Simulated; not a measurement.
**BiOBr (P4/nmm): the gap up the ladder of methods**

What gap does each level of theory give for BiOBr (P4/nmm), and in what time?

Main program and level: unnamed code; density functionals, hybrids and G0W0, plane waves, PAW.

The database entry behind the starting cell differs from later determinations by our own check (0.1 to 0.3 % short, probably kX units), so it need not match the best structure at ambient conditions.

## (1) The structure

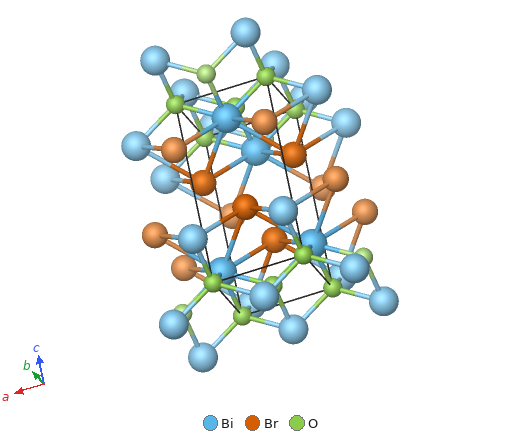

Start, viewed from a free direction; bismuth blue, bromine orange, oxygen green. Some periodic images of atoms are drawn too.

The cell and positions come from the Crystallography Open Database and are kept as given unless a step says otherwise. Spin-orbit coupling is left out unless a step names it. The default PAW set here is soft_2. Its files were made with PBE.

## (2) LDA on the 6×6×4 mesh

Levels along a band path and on the mesh show where this functional puts the band edges.

This step: DFT, LDA, plane waves, PAW.

input.yaml reads:

```yaml
crystal:
  lattice:
    - [3.916, 0.0, 0.0]
    - [0.0, 3.916, 0.0]
    - [0.0, 0.0, 8.077]
  atoms:
    - { symbol: Bi, position: [0.0, 0.5, 0.154] }
    - { symbol: Bi, position: [0.5, 0.0, 0.846] }
    - { symbol: Br, position: [0.0, 0.5, 0.653] }
    - { symbol: Br, position: [0.5, 0.0, 0.347] }
    - { symbol: O, position: [0.0, 0.0, 0.0] }
    - { symbol: O, position: [0.5, 0.5, 0.0] }
kpoints:
  mp_grid: { grid: [6, 6, 4] }
  band_path:
    path:
      - [[0.0, 0.0, 0.0], [0.0, 0.5, 0.0], [0.5, 0.5, 0.0], [0.0, 0.0, 0.0], [0.0, 0.0, 0.5], [0.0, 0.5, 0.5], [0.5, 0.5, 0.5], [0.0, 0.0, 0.5]]
      - [[0.0, 0.5, 0.0], [0.0, 0.5, 0.5]]
      - [[0.5, 0.5, 0.0], [0.5, 0.5, 0.5]]
    npoints: 10
hamiltonian:
  xc: lda
scf:
  occupations: { method: fermi_dirac, width: 0.02 }
  n_extra_bands: 6
output:
  eigenvalues: true
  forces: true
  stress: true
  write_density: true
  write_potential: true
  elf: true
  volumetric_format: npy
```

Command:

```console
dft run input.yaml --threads 3 --pin off --max-ram 64512MiB --backend cuda --events-out ev --progress --plain --runs-dir out --devices 1 --max-vram 24GiB  # rebuilt from the run's record
```

Numbers of over 12 decimals in the logs are rounded to 6 here.

Output:

```text
scf.n_extra_bands = 6 over 28 filled bands (N_el = 56.0): the run solves 34 bands
GPUs: using 1 of 1 available (devices: 1).
Engine: dft, x86_64-unknown-linux-gnu
Pseudopotentials: kind: paw
Pseudopotential: Bi, paw, valence charge 15, recommended cutoff 420 eV (normal), Bi.paw
Pseudopotential: Br, paw, valence charge 7, recommended cutoff 420 eV (normal), Br.paw
Pseudopotential: O, paw, valence charge 6, recommended cutoff 420 eV (normal), O.paw
Functional definition: SPW92
  exchange = slater_x
  correlation = pw_c
device memory: the entry about to start is reckoned to put 1.8 GiB on a device that reports 70.5 GiB free (of which the cap on the GPU budget leaves the run 24.0 GiB)
GPU FFT provider: cuFFT
GPU libraries: cuBLAS 13.8.2, cuFFT 12.4.0, cuSOLVER 12.3.4
Crystal: 6 atoms, lattice volume = 123.861 Å³
Basis set: ecut = 420 eV, 2419 PW (Γ)
Bands: 34, of which v1, the nominal top of the filled ones, is band 28 counted from 1 (27 counted from 0)
Symmetry: 16 space group operations
Space group: P4/nmm (ITA 129), of the structure as read, at distance tolerance 5.0e-5 Å
k-points: 30 of 144
Non-local potential: Bi, projectors of the file, l = 0: 2, l = 1: 2, l = 2: 2, l = 3: 2
Non-local potential: Br, projectors of the file, l = 0: 2, l = 1: 2, l = 2: 2
Non-local potential: O, projectors of the file, l = 0: 2, l = 1: 2, l = 2: 1
PAW form: soft (Blöchl's): semilocal exchange-correlation on the pseudo side does not see the compensation charge
PAW frozen core: Bi, regenerated for the run's functional, and the local potential with it (the file was generated under x = pbe(κ = 0.804, μ = 0.219515), c = pbe(β = 0.066725))
PAW frozen core: Br, regenerated for the run's functional, and the local potential with it (the file was generated under x = pbe(κ = 0.804, μ = 0.219515), c = pbe(β = 0.066725))
PAW frozen core: O, regenerated for the run's functional, and the local potential with it (the file was generated under x = pbe(κ = 0.804, μ = 0.219515), c = pbe(β = 0.066725))
PAW one-centre angular grid: Bi, 590 points (default); XC on 64 Gauss nodes
PAW one-centre angular grid: Br, 110 points (default); XC on 64 Gauss nodes
PAW one-centre angular grid: O, 110 points (default); XC on 64 Gauss nodes
Initial density: superposition of atomic densities (neutral atoms: chi_scale 0, normalization atom), corrected by the library's trained network
Initial wavefunctions: pseudopotential atomic-orbital guess
GPU buffer pool allocated for 39366 grid points (all kernels)
GPU transforms: local potential and band sums: pruned to the plane-wave sphere, on 27×27×54
Functional: x = slater, c = lda
SCF iter   1: F=—  HF=-30671.933052 eV  |F-HF|=—  |Δ(HF+E_count)|=         —  Δρ=1.13e-2  dr2=1.46e-1  ethr=1.77e-3  ⟨swp⟩=7.9  Hψ=4747  notcnv=0
preconditioner: auto → Resta (q_TF=auto, 2.390 Å⁻¹)  ε∞=3.4  [insulator: Δε(μ)=2.014 eV  Ē_g=16.276 eV  σ=0.020 eV  W_gap=1.00  n_scr=30 (ndim 8)  ℏωp=25.0 eV  f_vac=0.002  D(μ)=0.00/eV (n_scr^D=0)  ε∞_Penn≈3.4]
SCF iter   2: F=—  HF=-30671.904949 eV  |F-HF|=—  |Δ(HF+E_count)|=   2.81e-2  Δρ=4.39e-3  dr2=2.49e-2  ethr=2.61e-4  ⟨swp⟩=2.1  Hψ=1725  notcnv=0  defer=60
SCF iter   3: F=—  HF=-30671.899317 eV  |F-HF|=—  |Δ(HF+E_count)|=   5.63e-3  Δρ=8.69e-4  dr2=9.94e-4  ethr=4.45e-5  ⟨swp⟩=2.2  Hψ=1541  notcnv=0  defer=60
SCF iter   4: F=—  HF=-30671.898985 eV  |F-HF|=—  |Δ(HF+E_count)|=   3.32e-4  Δρ=9.61e-5  dr2=2.12e-5  ethr=1.77e-6  ⟨swp⟩=3.0  Hψ=1494  notcnv=0  defer=60
SCF iter   5: F=—  HF=-30671.899149 eV  |F-HF|=—  |Δ(HF+E_count)|=   1.64e-4  Δρ=3.24e-5  dr2=1.21e-6  ethr=3.79e-8  ⟨swp⟩=2.5  Hψ=1888  notcnv=0  defer=60
SCF iter   6: F=-30671.899149 eV  HF=-30671.899149 eV  |F-HF|=6.51e-8  |Δ(HF+E_count)|=   3.66e-8  Δρ=6.80e-6  dr2=9.05e-8  ethr=1.79e-10  ⟨swp⟩=16.7  Hψ=10252  notcnv=0
SCF 1 converged in 6 iterations: F = -30671.899149 eV  dr2 = 9.05e-8
[...]
device memory: the entry about to start is reckoned to put 4.3 GiB on a device that reports 71.0 GiB free (of which the cap on the GPU budget leaves the run 24.0 GiB)
NSCF: frozen V_eff on 93 k-points, pencils in batches of 32, up to order 152
SCF converged after 6 iterations
Free energy (F): -30671.899149 eV
Harris-Foulkes:  -30671.899149 eV  (|F-HF|=6.51e-8)
Internal energy: -30671.899149 eV  (E = F + TS)
E sigma→0 (E₀):  -30671.899149 eV
Fermi energy:    8.306097 eV
--- Per-component energies (eV) ---
  E_band       = -239.445950
  E_kinetic    = 1219.259034
  E_local      = -5452.994210  (includes V_loc(G=0)·N_el)
  E_nonlocal   = 1379.491108
  E_hartree    = 1989.996216
  E_xc         = -970.776235
  E_vxc        = -688.183022  (∫ρ·V_xc dr)
  E_paw        = -25321.046113  (= ΣΔE_a)
  E_vpaw       = -676.998164  (= ΣTr[D̂ρ^β])
  E_aug_tail   = 0.003955  (compensation charges beyond the density's cutoff)
  E_ewald      = -3516.430001
  E_core_change = 0.597096  (= ΣΔE_core)
  E_smearing   = -0.000000  (= −TS)
  E_closure    = 0.000000  (closes the sum)
  Σ components = -30671.899149   (vs F -30671.899149, Δ=0.00e0)
--- Forces (eV/Å), atoms counted from 1 ---
  atom   1  Bi     0.00000000     0.00000000    -0.05463397
  atom   2  Bi    -0.00000000     0.00000000     0.05463397
  atom   3  Br    -0.00000000     0.00000000     0.19224216
  atom   4  Br     0.00000000     0.00000000    -0.19224216
  atom   5  O      0.00000000     0.00000000     0.00000000
  atom   6  O     -0.00000000     0.00000000     0.00000000
  max |Σ_I F_I| component: 1.11e-16 eV/Å
--- Stress (GPa, compression-positive) ---
       -2.780043       0.000000      -0.000000
        0.000000      -2.780043       0.000000
       -0.000000       0.000000      -2.137687
  P = ⅓ Tr σ = -2.5659 GPa (-25.659 kbar)
--- Band table (eV; the first three rows and the last of 30) ---
  k-point 0: bands = [... 24 lower, 6.2317, 6.5008, 6.5008, 6.5691, 9.5244, 10.4353, 12.1103, 12.1103, ... 2 higher]
  k-point 1: bands = [... 24 lower, 6.2004, 6.6893, 6.6893, 6.8463, 9.3956, 10.0655, 12.0210, 12.0210, ... 2 higher]
  k-point 2: bands = [... 24 lower, 6.3014, 6.8157, 6.8157, 7.1213, 9.3356, 9.6180, 11.9350, 11.9350, ... 2 higher]
  k-point 29: bands = [... 24 lower, 6.1463, 6.1463, 6.2267, 6.2267, 11.2201, 11.2201, 12.4926, 12.4926, ... 2 higher]
```

It took 2.9 s on 1 × NVIDIA H100 80GB HBM3 (shared by 3 runs) with 3 threads of AMD EPYC 7R13 (Zen 3), shared host; peak memory 1 GiB; 3.7 s of CPU time.

Numbers from this step:

```yaml
pressure: -2.566 GPa
filled_bands: 28
gap: 2.039 eV
valence_top_at: k = (0.000, 0.400, 0.500)
conduction_bottom_at: k = (0.000, 0.000, 0.400)
least_direct_gap: 2.214 eV
```

Over mesh and path the gap is 2.039 eV, from k = (0.000, 0.400, 0.500) to k = (0.000, 0.000, 0.400). The least direct gap found is 2.214 eV, at k = (0.000, 0.000, 0.500). On the 6×6×4 mesh alone the same run gives 2.110 eV, so that mesh misses an edge of LDA: 2.110 − 2.039 = +0.071 eV.

## (3) LDA+SOC on the 6×6×4 mesh

This run has two-component orbitals with spin-orbit coupling.

This step: DFT, LDA with spin-orbit coupling, plane waves, PAW.

input.yaml, the sections that differ from step 2:

```yaml
kpoints:
  mp_grid: { grid: [6, 6, 4] }
  band_path:
    path:
      - [0.0, 0.0, 0.0]
      - [0.0, 0.5, 0.0]
      - [0.5, 0.5, 0.0]
      - [0.0, 0.0, 0.5]
      - [0.0, 0.5, 0.5]
      - [0.5, 0.5, 0.5]
      - [0.0, 0.4, 0.5]
      - [0.0, 0.0, 0.4]
    npoints: 1
scf:
  occupations: { method: fixed }
  n_extra_bands: 12
magnetization:
  noncollinear: true
  spin_orbit: true
output:
  eigenvalues: true
  forces: true
  stress: true
# crystal, hamiltonian: as in step 2
```

Output:

```text
[...]
GPUs: using 1 of 1 available (devices: 1).
[...]
non-collinear run that drives no moment, with spin-orbit: no starting moment large enough to seed its density (crystal.atoms[].spin), no starting occupations that ask for one, no magnetisation constraint and no magnetic field, so the semilocal B_xc is pinned to zero
[...]
GPU FFT provider: cuFFT
GPU libraries: cuBLAS 13.8.2, cuFFT 12.4.0, cuSOLVER 12.3.4
Crystal: 6 atoms, lattice volume = 123.861 Å³
Basis set: ecut = 420 eV, 2419 PW (Γ)
Bands: 68, of which v1, the nominal top of the filled ones, is band 56 counted from 1 (55 counted from 0)
Symmetry: 16 space group operations + 16 with time reversal
[...]
k-points: 30 of 144
Projection manifold: j_resolved (fully-relativistic pseudo-atomic orbitals)
[...]
atom   2  Bi    -0.00000000     0.00000000    -0.06581522
  atom   3  Br    -0.00000000     0.00000000     0.18734534
  atom   4  Br     0.00000000     0.00000000    -0.18734534
  atom   5  O      0.00000000     0.00000000    -0.00000000
  atom   6  O     -0.00000000     0.00000000     0.00000000
  max |Σ_I F_I| component: 1.39e-17 eV/Å
--- Stress (GPa, compression-positive) ---
       -2.405285       0.000000      -0.000000
        0.000000      -2.405285       0.000000
       -0.000000       0.000000      -1.688748
  P = ⅓ Tr σ = -2.1664 GPa (-21.664 kbar)
--- Band table (eV; the first three rows and the last of 30) ---
  k-point 0: bands = [... 52 lower, 6.6570, 6.6570, 6.7035, 6.7035, 9.1874, 9.1874, 9.6618, 9.6618, ... 8 higher]
  k-point 1: bands = [... 52 lower, 6.8358, 6.8358, 6.9456, 6.9456, 9.0612, 9.0612, 9.4257, 9.4257, ... 8 higher]
  k-point 2: bands = [... 52 lower, 6.9565, 6.9565, 7.1907, 7.1907, 9.0289, 9.0289, 9.0617, 9.0617, ... 8 higher]
  k-point 29: bands = [... 52 lower, 6.1420, 6.1420, 6.1420, 6.1420, 10.6511, 10.6511, 10.6511, 10.6511, ... 8 higher]
[key lines of the parts left out:]
SCF converged after 9 iterations
Magnetization: |M| = 0.0000 μB,  M = (+0.0000, +0.0000, +0.0000) μB
Free energy (F): -30751.529901 eV
Fermi energy:    7.242951 eV
```

The job ended after 5.2 s (1 × NVIDIA H100 80GB HBM3 (shared by 3 runs) with 3 threads; peak memory 1 GiB; 11 s of CPU time).

This step gave:

- pressure: -2.166 GPa
- gap: 1.698 eV
- valence top at: k = (0.000, 0.400, 0.500)
- conduction bottom at: k = (0.000, 0.000, 0.400)
- least direct gap: 1.838 eV

Over mesh and listed points the gap is 1.698 eV, from k = (0.000, 0.400, 0.500) to k = (0.000, 0.000, 0.400). The least direct gap found is 1.838 eV, at k = (0.000, 0.000, 0.500). On the 6×6×4 mesh alone the same run gives 1.786 eV, so that mesh misses an edge of LDA+SOC: 1.786 − 1.698 = +0.088 eV. LDA+SOC against LDA: 1.698 − 2.039 = −0.341 eV, with the same mesh, set of files (read in its fully relativistic form for the spin-orbit run) and cutoff, and both edges at the same k points. The spin-orbit run sees mesh and listed points alone, so its gap is an upper bound: the coupling can move an edge off these points, and the change over the zone, its sign included where it is small, is not known.

## (4) r2SCAN on the 6×6×4 mesh

r2SCAN is a meta-GGA: it depends on the kinetic-energy density as well as on the density and its gradient.

This step: DFT, r2SCAN, plane waves, PAW.

Changes to input.yaml since step 3:

```diff
@@ -26,9 +26,6 @@
 hamiltonian:
-  xc: lda
+  xc: r2scan
 scf:
   occupations: { method: fixed }
-  n_extra_bands: 12
-magnetization:
-  noncollinear: true
-  spin_orbit: true
+  n_extra_bands: 6
 output:
```

Output:

```text
[...]
GPUs: using 1 of 1 available (devices: 1).
[...]
GPU FFT provider: cuFFT
GPU libraries: cuBLAS 13.8.2, cuFFT 12.4.0, cuSOLVER 12.3.4
Crystal: 6 atoms, lattice volume = 123.861 Å³
Basis set: ecut = 500 eV, 3133 PW (Γ), exchange–correlation on 120×120×240 points (64 copies of the dense FFT grid, shifted against one another)
[...]
k-point 0: bands = [... 24 lower, 6.2009, 6.4870, 6.4870, 6.6558, 10.1290, 11.0143, 12.7461, 12.7461, ... 2 higher]
  k-point 1: bands = [... 24 lower, 6.2286, 6.6631, 6.6631, 6.9026, 9.9951, 10.6925, 12.6607, 12.6607, ... 2 higher]
  k-point 2: bands = [... 24 lower, 6.3156, 6.7821, 6.7821, 7.1379, 9.8975, 10.3352, 12.5789, 12.5789, ... 2 higher]
  k-point 29: bands = [... 24 lower, 6.1310, 6.1310, 6.1696, 6.1696, 11.7856, 11.7856, 13.1569, 13.1569, ... 2 higher]
[key lines of the parts left out:]
SCF converged after 7 iterations
Free energy (F): -31547.212738 eV
Fermi energy:    7.296716 eV
P = ⅓ Tr σ = 1.4656 GPa (14.656 kbar)
```

Run time: 3.5 s. Hardware: 1 × NVIDIA H100 80GB HBM3 (shared by 3 runs) with 3 threads; peak memory 1.1 GiB; 4.1 s of CPU time.

This step gave:

```
pressure             : 1.466 GPa
gap                  : 2.546 eV
valence top at       : k = (0.000, 0.400, 0.500)
conduction bottom at : Z
least direct gap     : 2.760 eV
```

Over mesh and listed points the gap is 2.546 eV, from k = (0.000, 0.400, 0.500) to k = (0.000, 0.000, 0.500). The least direct gap found is 2.760 eV, at k = (0.000, 0.000, 0.500). On the 6×6×4 mesh alone the same run gives 2.601 eV, so that mesh misses an edge of r2SCAN: 2.601 − 2.546 = +0.055 eV. r2SCAN against LDA: 2.546 − 2.039 = +0.507 eV. The runs also differ in plane-wave cutoff (420 eV and 500 eV), and the conduction bottom lies at another k point, so how much of this comes from the functional alone is not known.

## (5) HSE06 on the 4×4×2 mesh

HSE06 mixes in a quarter of exact exchange at short range.

This step: DFT, HSE06, plane waves, PAW.

Changes to input.yaml since step 4:

```diff
@@ -13,3 +13,3 @@
 kpoints:
-  mp_grid: { grid: [6, 6, 4] }
+  mp_grid: { grid: [4, 4, 2] }
   band_path:
@@ -26,3 +26,3 @@
 hamiltonian:
-  xc: r2scan
+  xc: hse06
 scf:
@@ -32,3 +32 @@
   eigenvalues: true
-  forces: true
-  stress: true
```

Output:

```text
[...]
GPUs: using 1 of 1 available (devices: 1).
[...]
davidson cushion auto → on  (no smearing: the cushion is to keep the highest requested band from converging to the state above it; pin scf.eigensolver.cushion to override)
[...]
GPU FFT provider: cuFFT
GPU libraries: cuBLAS 13.8.2, cuFFT 12.4.0, cuSOLVER 12.3.4
Crystal: 6 atoms, lattice volume = 123.861 Å³
Basis set: ecut = 420 eV, 2419 PW (Γ)
[...]
Fermi energy:    6.821188 eV
[...]
--- Band table (eV; the first three rows and the last of 12) ---
  k-point 0: bands = [... 24 lower, 5.7195, 6.0300, 6.0300, 6.2279, 10.2529, 11.1762, 12.9589, 12.9589, ... 2 higher]
  k-point 1: bands = [... 24 lower, 5.7619, 6.3399, 6.3399, 6.7341, 10.0128, 10.4434, 12.7821, 12.7821, ... 2 higher]
  k-point 2: bands = [... 24 lower, 6.1908, 6.3717, 6.4501, 6.7628, 11.8940, 12.1822, 12.1920, 12.7025, ... 2 higher]
  k-point 11: bands = [... 24 lower, 5.5089, 5.5089, 5.6300, 5.6300, 11.9430, 11.9430, 13.4360, 13.4360, ... 2 higher]
[key lines of the parts left out:]
Free energy (F): -31506.443570 eV
```

Wall time 9.5 s (1 × NVIDIA H100 80GB HBM3 (shared by 3 runs) with 3 threads); peak memory 1.3 GiB.

Numbers from this step:

```yaml
gap: 3.035 eV
valence_top_at: k = (0.000, 0.400, 0.500)
conduction_bottom_at: Z
least_direct_gap: 3.279 eV
exact_exchange_fraction: 0.25
```

Over mesh and listed points the gap is 3.035 eV, from k = (0.000, 0.400, 0.500) to k = (0.000, 0.000, 0.500). The least direct gap found is 3.279 eV, at k = (0.000, 0.000, 0.500). On the 4×4×2 mesh alone the same run gives 3.192 eV, so that mesh misses an edge of HSE06: 3.192 − 3.035 = +0.157 eV. HSE06 against LDA: 3.035 − 2.039 = +0.996 eV. The runs also differ in mesh (6×6×4 and 4×4×2), and the conduction bottom lies at another k point, so how much of this comes from the functional alone is not known.

## (6) PBE0 on the 4×4×2 mesh

PBE0 mixes in a quarter of exact exchange at all distances.

This step: DFT, PBE0, plane waves, PAW.

Changes to input.yaml since step 5:

```diff
@@ -26,3 +26,3 @@
 hamiltonian:
-  xc: hse06
+  xc: pbe0
 scf:
```

Output:

```text
[...]
GPUs: using 1 of 1 available (devices: 1).
[...]
GPU FFT provider: cuFFT
GPU libraries: cuBLAS 13.8.2, cuFFT 12.4.0, cuSOLVER 12.3.4
Crystal: 6 atoms, lattice volume = 123.861 Å³
Basis set: ecut = 420 eV, 2419 PW (Γ)
Bands: 34, of which v1, the nominal top of the filled ones, is band 28 counted from 1 (27 counted from 0)
Symmetry: 16 space group operations
[...]
k-points: 12 of 32
[...]
Fermi energy:    6.464120 eV
[...]
--- Band table (eV; the first three rows and the last of 12) ---
  k-point 0: bands = [... 24 lower, 5.3412, 5.6558, 5.6558, 5.8569, 10.5849, 11.5214, 13.3257, 13.3257, ... 2 higher]
  k-point 1: bands = [... 24 lower, 5.3753, 5.9716, 5.9716, 6.3796, 10.3385, 10.7688, 13.1440, 13.1440, ... 2 higher]
  k-point 2: bands = [... 24 lower, 5.8196, 6.0047, 6.0788, 6.4070, 12.2440, 12.5389, 12.5459, 13.0614, ... 2 higher]
  k-point 11: bands = [... 24 lower, 5.1194, 5.1194, 5.2448, 5.2448, 12.3031, 12.3031, 13.8042, 13.8042, ... 2 higher]
[key lines of the parts left out:]
Free energy (F): -31500.266198 eV
```

Wall time 34 s (1 × NVIDIA H100 80GB HBM3 (shared by 3 runs) with 3 threads); peak memory 1.3 GiB.

This step gave:

```
gap                     : 3.708 eV
valence top at          : k = (0.000, 0.400, 0.500)
conduction bottom at    : Z
least direct gap        : 3.959 eV
exact-exchange fraction : 0.25
```

Over mesh and listed points the gap is 3.708 eV, from k = (0.000, 0.400, 0.500) to k = (0.000, 0.000, 0.500). The least direct gap found is 3.959 eV, at k = (0.000, 0.000, 0.500). On the 4×4×2 mesh alone the same run gives 3.874 eV, so that mesh misses an edge of PBE0: 3.874 − 3.708 = +0.166 eV. PBE0 against HSE06: 3.708 − 3.035 = +0.673 eV, with the same mesh, files and cutoff, and both edges at the same k points.

(Continued in part 2 of 2.)

[Paths, hosts, dates, memory and timing lines, banners, echoed tables and standing remarks are left out of the program output.]

[Logs are printed without paths, hosts, clocks, repeated set-up lines and the standing remarks that a program may print on its own settings, such as how far it seeks lower states.]

[Runs of the session that timed out or met a known fault of the program may be left out.]

[Cells called generated may have been cut or substituted from an entry of the Crystallography Open Database or the Materials Project.]

[Hosts, paths, dates, database ids (printed as entryN), source tags and the programs' standing remarks are cut or masked in the printed files.]

[Where an RPA ε∞ is given, it is that of the G0W0 mesh and is not shown converged in it. Names of k-points follow the symmetry that the program found, which can be lower than the space group named. Band edges on a path are those of the sampled points; other points can move an edge, and change direct to indirect where valleys lie close.]

[Hybrid gaps are those of their k-mesh and are not shown converged in it.]
